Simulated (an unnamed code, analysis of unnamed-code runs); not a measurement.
# Na2WO4 (Fd-3m): the host for defect calculations, part 2 of 3

Aim: the runs on the perfect crystal Na2WO4 (Fd-3m) that a defect calculation needs first.

unnamed code; plane-wave PAW DFT, r2SCAN; relaxation of the host's cell and atoms (the session's first sound run).

So far: Set-up; Host cell relaxation; Primitive cell on a dense mesh.

## Step 4: Self-consistent run

This step: plane-wave PAW DFT, r2SCAN; single point of the defect-free supercell, a test of its k-points (unnamed code).

System of this step: Na2WO4 (Fd-3m). The cell holds 56 atoms: 16 Na, 8 W and 32 O. Cell: a = 9.089 Å, b = 9.089 Å, c = 9.089 Å, α = 90.0°, β = 90.0°, γ = 90.0°.

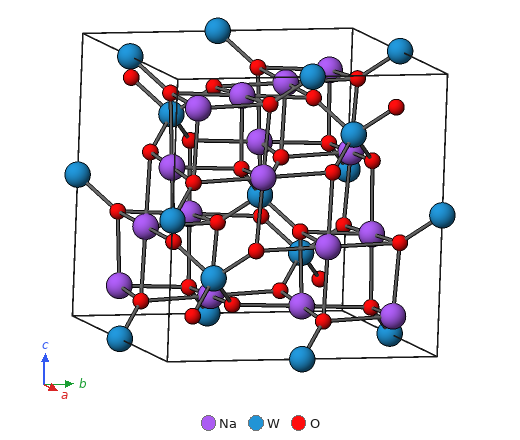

The cell of this step (sodium purple, tungsten blue, oxygen red). Some periodic images of atoms are drawn too.

Contents of pristine.sampling/input.yaml:

```yaml
crystal:
  lattice:
    - [9.0887416837, 0.0, 0.0]
    - [0.0, 9.0887416837, 0.0]
    - [0.0, 0.0, 9.0887416837]
  atoms:
    - { symbol: Na, position: [0.125, 0.375, 0.375] }
    - { symbol: Na, position: [0.125, 0.875, 0.875] }
    - { symbol: Na, position: [0.625, 0.375, 0.875] }
    - { symbol: Na, position: [0.625, 0.875, 0.375] }
    - { symbol: Na, position: [0.375, 0.125, 0.375] }
    - { symbol: Na, position: [0.375, 0.625, 0.875] }
    - { symbol: Na, position: [0.875, 0.125, 0.875] }
    - { symbol: Na, position: [0.875, 0.625, 0.375] }
    - { symbol: Na, position: [0.375, 0.375, 0.125] }
    - { symbol: Na, position: [0.375, 0.875, 0.625] }
    - { symbol: Na, position: [0.875, 0.375, 0.625] }
    - { symbol: Na, position: [0.875, 0.875, 0.125] }
    - { symbol: Na, position: [0.125, 0.125, 0.125] }
    - { symbol: Na, position: [0.125, 0.625, 0.625] }
    - { symbol: Na, position: [0.625, 0.125, 0.625] }
    - { symbol: Na, position: [0.625, 0.625, 0.125] }
    - { symbol: W, position: [0.25, 0.25, 0.75] }
    - { symbol: W, position: [0.25, 0.75, 0.25] }
    - { symbol: W, position: [0.75, 0.25, 0.25] }
    - { symbol: W, position: [0.75, 0.75, 0.75] }
    - { symbol: W, position: [0.0, 0.0, 0.5] }
    - { symbol: W, position: [0.0, 0.5, 0.0] }
    - { symbol: W, position: [0.5, 0.0, 0.0] }
    - { symbol: W, position: [0.5, 0.5, 0.5] }
    - { symbol: O, position: [0.3633455893, 0.1366544107, 0.6366544107] }
    - { symbol: O, position: [0.3633455893, 0.6366544107, 0.1366544107] }
    - { symbol: O, position: [0.8633455893, 0.1366544107, 0.1366544107] }
    - { symbol: O, position: [0.8633455893, 0.6366544107, 0.6366544107] }
    - { symbol: O, position: [0.1366544107, 0.3633455893, 0.6366544107] }
    - { symbol: O, position: [0.1366544107, 0.8633455893, 0.1366544107] }
    - { symbol: O, position: [0.6366544107, 0.3633455893, 0.1366544107] }
    - { symbol: O, position: [0.6366544107, 0.8633455893, 0.6366544107] }
    - { symbol: O, position: [0.1366544107, 0.1366544107, 0.8633455893] }
    - { symbol: O, position: [0.1366544107, 0.6366544107, 0.3633455893] }
    - { symbol: O, position: [0.6366544107, 0.1366544107, 0.3633455893] }
    - { symbol: O, position: [0.6366544107, 0.6366544107, 0.8633455893] }
    - { symbol: O, position: [0.3633455893, 0.3633455893, 0.8633455893] }
    - { symbol: O, position: [0.3633455893, 0.8633455893, 0.3633455893] }
    - { symbol: O, position: [0.8633455893, 0.3633455893, 0.3633455893] }
    - { symbol: O, position: [0.8633455893, 0.8633455893, 0.8633455893] }
    - { symbol: O, position: [0.3866544107, 0.1133455893, 0.1133455893] }
    - { symbol: O, position: [0.3866544107, 0.6133455893, 0.6133455893] }
    - { symbol: O, position: [0.8866544107, 0.1133455893, 0.6133455893] }
    - { symbol: O, position: [0.8866544107, 0.6133455893, 0.1133455893] }
    - { symbol: O, position: [0.1133455893, 0.3866544107, 0.1133455893] }
    - { symbol: O, position: [0.1133455893, 0.8866544107, 0.6133455893] }
    - { symbol: O, position: [0.6133455893, 0.3866544107, 0.6133455893] }
    - { symbol: O, position: [0.6133455893, 0.8866544107, 0.1133455893] }
    - { symbol: O, position: [0.1133455893, 0.1133455893, 0.3866544107] }
    - { symbol: O, position: [0.1133455893, 0.6133455893, 0.8866544107] }
    - { symbol: O, position: [0.6133455893, 0.1133455893, 0.8866544107] }
    - { symbol: O, position: [0.6133455893, 0.6133455893, 0.3866544107] }
    - { symbol: O, position: [0.3866544107, 0.3866544107, 0.3866544107] }
    - { symbol: O, position: [0.3866544107, 0.8866544107, 0.8866544107] }
    - { symbol: O, position: [0.8866544107, 0.3866544107, 0.8866544107] }
    - { symbol: O, position: [0.8866544107, 0.8866544107, 0.3866544107] }
basis:
  ecutwfc: 500
  xc_grid: 2
hamiltonian:
  xc: r2scan
kpoints:
  mp_grid: { grid: [1, 1, 1] }
scf:
  occupations: { method: fermi_dirac, width: 0.01 }
  max_iter: 80
```

Command:

```sh
$ dft run input.yaml --threads 4 --pin off --max-ram 7536MiB --backend cpu --events-out ev --progress --plain --runs-dir out
```

Numbers of over 12 decimals in the logs are rounded to 6 here.

Output:

```text
[...]
Crystal: 56 atoms, lattice volume = 750.778 Å³
Basis set: ecut = 500 eV, 19093 PW (Γ), exchange–correlation on 144×144×144 points (8 copies of the dense FFT grid, shifted against one another)
Bands: 280, of which v1, the nominal top of the filled ones, is band 224 counted from 1 (223 counted from 0)
Symmetry: 192 space group operations
[...]
k-points: 1
[...]
SCF iter   1: F=—  HF=-125238.003807 eV  |F-HF|=—  |Δ(HF+E_count)|=         —  Δρ=9.00e-3  dr2=5.42e-1  dr2_τ=3.04e0  ethr=1.77e-3  ⟨swp⟩=7.0  Hψ=947  notcnv=0  defer=24
[...]
SCF iter   7: F=-125238.536555 eV  HF=-125238.536555 eV  |F-HF|=4.52e-8  |Δ(HF+E_count)|=   2.81e-6  Δρ=5.95e-6  dr2=3.66e-7  dr2_τ=2.27e-8  ethr=1.68e-10  ⟨swp⟩=3.0  Hψ=504  notcnv=0
SCF 1 converged in 7 iterations: F = -125238.536555 eV  dr2 = 3.66e-7
[...]
SCF converged after 7 iterations
Free energy (F): -125238.536555 eV
[...]
Internal energy: -125238.536555 eV  (E = F + TS)
E sigma→0 (E₀):  -125238.536555 eV
Fermi energy:    6.956480 eV
[...]
```

The job ended after 3.8 s (4 threads of Intel Xeon Platinum 8488C (Sapphire Rapids), shared host; peak memory 1.3 GiB).

Numbers from this step:

```
energy over dense mesh : 0.002477 eV/atom
```

## Step 5: Defect free supercell relaxed from its symmetric sites

This cell, the one that will hold the defects, is built from the relaxed host. Its coarser k-points can move the atoms a little, so it is relaxed from the symmetric sites, as the reference for the test of stability.

This step: plane-wave PAW DFT, r2SCAN; relaxation of the defect-free supercell from its symmetric sites (unnamed code).

pristine.symmetric/input.yaml, as its differences from pristine.sampling/input.yaml of step 4:

```diff
@@ -72 +72,12 @@
   max_iter: 80
+output:
+  forces: true
+relax:
+  f_tol: 0.01
+  max_steps: 60
+  escape_saddle: false
+checkpoint:
+  write: "../pristine.symmetric.run"
+  compress: false
+  write_wavefunctions: false
+  write_every: 100000
```

Output:

```text
[...]
Crystal: 56 atoms, lattice volume = 750.778 Å³
Basis set: ecut = 500 eV, 19093 PW (Γ), exchange–correlation on 144×144×144 points (8 copies of the dense FFT grid, shifted against one another)
Bands: 280, of which v1, the nominal top of the filled ones, is band 224 counted from 1 (223 counted from 0)
Symmetry: 192 space group operations
[...]
k-points: 1
[...]
SCF iter   1: F=—  HF=-125238.003808 eV  |F-HF|=—  |Δ(HF+E_count)|=         —  Δρ=9.00e-3  dr2=5.42e-1  dr2_τ=3.04e0  ethr=1.77e-3  ⟨swp⟩=7.0  Hψ=947  notcnv=0  defer=24
[...]
SCF iter   7: F=-125238.536555 eV  HF=-125238.536555 eV  |F-HF|=4.27e-8  |Δ(HF+E_count)|=   2.82e-6  Δρ=5.93e-6  dr2=3.58e-7  dr2_τ=2.23e-8  ethr=5.58e-10  ⟨swp⟩=3.0  Hψ=704  notcnv=0
SCF 1 converged in 7 iterations: F = -125238.536555 eV  dr2 = 3.58e-7
[...]
relax step   1: F+E_penalty+E_count = -125238.53655498 eV  Δ(F+E_penalty+E_count) = +0.000e0 eV  max|allowed force component| = 6.072e-3 eV/Å  Δτ_max = 0.0000 Å  (7 SCF iters, dr2 threshold 2.50e-6 eV, accepted)
[...]
SCF iter   2: F=-125238.536555 eV  HF=-125238.536555 eV  |F-HF|=3.04e-8  |Δ(HF+E_count)|=   5.44e-8  Δρ=3.82e-6  dr2=9.50e-8  dr2_τ=2.10e-8  ethr=2.23e-11  ⟨swp⟩=3.0  Hψ=920  notcnv=0
SCF 2 converged in 2 iterations: F = -125238.536555 eV  dr2 = 9.50e-8
relax step   2: F+E_penalty+E_count = -125238.53655511 eV  Δ(F+E_penalty+E_count) = -1.265e-7 eV  max|allowed force component| = 6.060e-3 eV/Å  Δτ_max = 0.0000 Å  (2 SCF iters, accepted)
[...]
SCF iter   2: F=-125238.536555 eV  HF=-125238.536555 eV  |F-HF|=1.49e-8  |Δ(HF+E_count)|=   2.70e-8  Δρ=2.02e-6  dr2=4.17e-8  dr2_τ=2.87e-9  ethr=2.12e-11  ⟨swp⟩=4.0  Hψ=643  notcnv=0
SCF 3 converged in 2 iterations: F = -125238.536555 eV  dr2 = 4.17e-8
SCF converged after 2 iterations
Free energy (F): -125238.536555 eV
[...]
Internal energy: -125238.536555 eV  (E = F + TS)
E sigma→0 (E₀):  -125238.536555 eV
Fermi energy:    6.956474 eV
[...]
--- Forces (eV/Å), atoms counted from 1 ---
  atom   1  Na     0.00000000     0.00000000     0.00000000
  atom   2  Na     0.00000000    -0.00000000    -0.00000000
  atom   3  Na     0.00000000    -0.00000000     0.00000000
  atom   4  Na     0.00000000    -0.00000000     0.00000000
  atom   5  Na     0.00000000    -0.00000000    -0.00000000
  atom   6  Na     0.00000000    -0.00000000    -0.00000000
  atom   7  Na     0.00000000    -0.00000000    -0.00000000
  atom   8  Na     0.00000000    -0.00000000    -0.00000000
  atom   9  Na     0.00000000     0.00000000     0.00000000
  atom  10  Na     0.00000000    -0.00000000    -0.00000000
  atom  11  Na     0.00000000    -0.00000000     0.00000000
  atom  12  Na     0.00000000     0.00000000     0.00000000
  atom  13  Na     0.00000000     0.00000000    -0.00000000
  atom  14  Na     0.00000000     0.00000000    -0.00000000
  atom  15  Na     0.00000000    -0.00000000    -0.00000000
  atom  16  Na     0.00000000    -0.00000000    -0.00000000
  atom  17  W     -0.00000000     0.00000000    -0.00000000
  atom  18  W     -0.00000000     0.00000000    -0.00000000
  atom  19  W     -0.00000000    -0.00000000     0.00000000
  atom  20  W     -0.00000000    -0.00000000     0.00000000
  atom  21  W     -0.00000000     0.00000000     0.00000000
  atom  22  W     -0.00000000     0.00000000    -0.00000000
  atom  23  W     -0.00000000     0.00000000    -0.00000000
  atom  24  W     -0.00000000     0.00000000    -0.00000000
  atom  25  O     -0.00604978     0.00604978     0.00604978
  atom  26  O     -0.00604978     0.00604978     0.00604978
  atom  27  O     -0.00604978     0.00604978     0.00604978
  atom  28  O     -0.00604978     0.00604978     0.00604978
  atom  29  O      0.00604978    -0.00604978     0.00604978
  atom  30  O      0.00604978    -0.00604978     0.00604978
  atom  31  O      0.00604978    -0.00604978     0.00604978
  atom  32  O      0.00604978    -0.00604978     0.00604978
  atom  33  O      0.00604978     0.00604978    -0.00604978
  atom  34  O      0.00604978     0.00604978    -0.00604978
  atom  35  O      0.00604978     0.00604978    -0.00604978
  atom  36  O      0.00604978     0.00604978    -0.00604978
  atom  37  O     -0.00604978    -0.00604978    -0.00604978
  atom  38  O     -0.00604978    -0.00604978    -0.00604978
  atom  39  O     -0.00604978    -0.00604978    -0.00604978
  atom  40  O     -0.00604978    -0.00604978    -0.00604978
[...]
atom  45  O     -0.00604978     0.00604978    -0.00604978
  atom  46  O     -0.00604978     0.00604978    -0.00604978
  atom  47  O     -0.00604978     0.00604978    -0.00604978
  atom  48  O     -0.00604978     0.00604978    -0.00604978
  atom  49  O     -0.00604978    -0.00604978     0.00604978
  atom  50  O     -0.00604978    -0.00604978     0.00604978
  atom  51  O     -0.00604978    -0.00604978     0.00604978
  atom  52  O     -0.00604978    -0.00604978     0.00604978
  atom  53  O      0.00604978     0.00604978     0.00604978
  atom  54  O      0.00604978     0.00604978     0.00604978
  atom  55  O      0.00604978     0.00604978     0.00604978
  atom  56  O      0.00604978     0.00604978     0.00604978
  max |Σ_I F_I| component: 6.94e-17 eV/Å
--- Relaxed structure (2 steps of the walk, 2 accepted, 0 SCFs on fresh bases) ---
  F+E_penalty+E_count = -125238.53655511 eV   max|allowed force component| = 6.060e-3 eV/Å
  atoms:
    - { symbol: Na, position: [0.125000, 0.375000, 0.375000] }
    - { symbol: Na, position: [0.125000, 0.875000, 0.875000] }
    - { symbol: Na, position: [0.625, 0.375000, 0.875000] }
    - { symbol: Na, position: [0.625, 0.875000, 0.375000] }
    - { symbol: Na, position: [0.375000, 0.125000, 0.375000] }
    - { symbol: Na, position: [0.375000, 0.625, 0.875000] }
    - { symbol: Na, position: [0.875000, 0.125000, 0.875000] }
    - { symbol: Na, position: [0.875000, 0.625, 0.375000] }
    - { symbol: Na, position: [0.375000, 0.375000, 0.125000] }
    - { symbol: Na, position: [0.375000, 0.875000, 0.625] }
    - { symbol: Na, position: [0.875000, 0.375000, 0.625] }
    - { symbol: Na, position: [0.875000, 0.875000, 0.125000] }
    - { symbol: Na, position: [0.125000, 0.125000, 0.125000] }
    - { symbol: Na, position: [0.125000, 0.625, 0.625] }
    - { symbol: Na, position: [0.625, 0.125000, 0.625] }
    - { symbol: Na, position: [0.625, 0.625, 0.125000] }
    - { symbol: W, position: [0.250000, 0.250000, 0.750000] }
    - { symbol: W, position: [0.250000, 0.750000, 0.250000] }
    - { symbol: W, position: [0.750000, 0.250000, 0.250000] }
    - { symbol: W, position: [0.750000, 0.750000, 0.750000] }
    - { symbol: W, position: [0.0, 0.0, 0.500000] }
    - { symbol: W, position: [0.0, 0.500000, 0.0] }
    - { symbol: W, position: [0.500000, 0.0, 0.0] }
    - { symbol: W, position: [0.500000, 0.500000, 0.500000] }
    - { symbol: O, position: [0.3633455893, 0.136654, 0.6366544107] }
    - { symbol: O, position: [0.3633455893, 0.6366544107, 0.136654] }
    - { symbol: O, position: [0.863346, 0.136654, 0.136654] }
    - { symbol: O, position: [0.863346, 0.6366544107, 0.6366544107] }
    - { symbol: O, position: [0.136654, 0.3633455893, 0.6366544107] }
    - { symbol: O, position: [0.136654, 0.863346, 0.136654] }
    - { symbol: O, position: [0.6366544107, 0.3633455893, 0.136654] }
    - { symbol: O, position: [0.6366544107, 0.863346, 0.6366544107] }
    - { symbol: O, position: [0.136654, 0.136654, 0.863346] }
    - { symbol: O, position: [0.136654, 0.6366544107, 0.3633455893] }
    - { symbol: O, position: [0.6366544107, 0.136654, 0.3633455893] }
    - { symbol: O, position: [0.6366544107, 0.6366544107, 0.863346] }
    - { symbol: O, position: [0.3633455893, 0.3633455893, 0.863346] }
    - { symbol: O, position: [0.3633455893, 0.863346, 0.3633455893] }
    - { symbol: O, position: [0.863346, 0.3633455893, 0.3633455893] }
    - { symbol: O, position: [0.863346, 0.863346, 0.863346] }
    - { symbol: O, position: [0.386654, 0.1133455893, 0.1133455893] }
    - { symbol: O, position: [0.386654, 0.6133455893, 0.6133455893] }
    - { symbol: O, position: [0.886654, 0.1133455893, 0.6133455893] }
    - { symbol: O, position: [0.886654, 0.6133455893, 0.1133455893] }
    - { symbol: O, position: [0.1133455893, 0.386654, 0.1133455893] }
    - { symbol: O, position: [0.1133455893, 0.886654, 0.6133455893] }
    - { symbol: O, position: [0.6133455893, 0.386654, 0.6133455893] }
    - { symbol: O, position: [0.6133455893, 0.886654, 0.1133455893] }
    - { symbol: O, position: [0.1133455893, 0.1133455893, 0.386654] }
    - { symbol: O, position: [0.1133455893, 0.6133455893, 0.886654] }
    - { symbol: O, position: [0.6133455893, 0.1133455893, 0.886654] }
    - { symbol: O, position: [0.6133455893, 0.6133455893, 0.386654] }
    - { symbol: O, position: [0.386654, 0.386654, 0.386654] }
    - { symbol: O, position: [0.386654, 0.886654, 0.886654] }
    - { symbol: O, position: [0.886654, 0.386654, 0.886654] }
    - { symbol: O, position: [0.886654, 0.886654, 0.386654] }
```

Run time: 8 s. Hardware: 4 threads; peak memory 1.3 GiB; 29 s of CPU time.

Hardly anything moved in the relaxation; the energy changed by under 0.2 meV an atom.

(Part 2 of 3 ends here.)

[Logs are printed without paths, hosts, clocks, repeated set-up lines and the standing remarks that a program may print on its own settings, such as how far it seeks lower states.]

[Hosts, paths, dates, database ids (printed as entryN), source tags and the programs' standing remarks are cut or masked in the printed files.]

[Runs of the host that timed out are not shown.]

[For some hosts the program warned that the k-mesh of the response run may be too coarse for force constants and the static dielectric constant; such warnings are not always shown.]
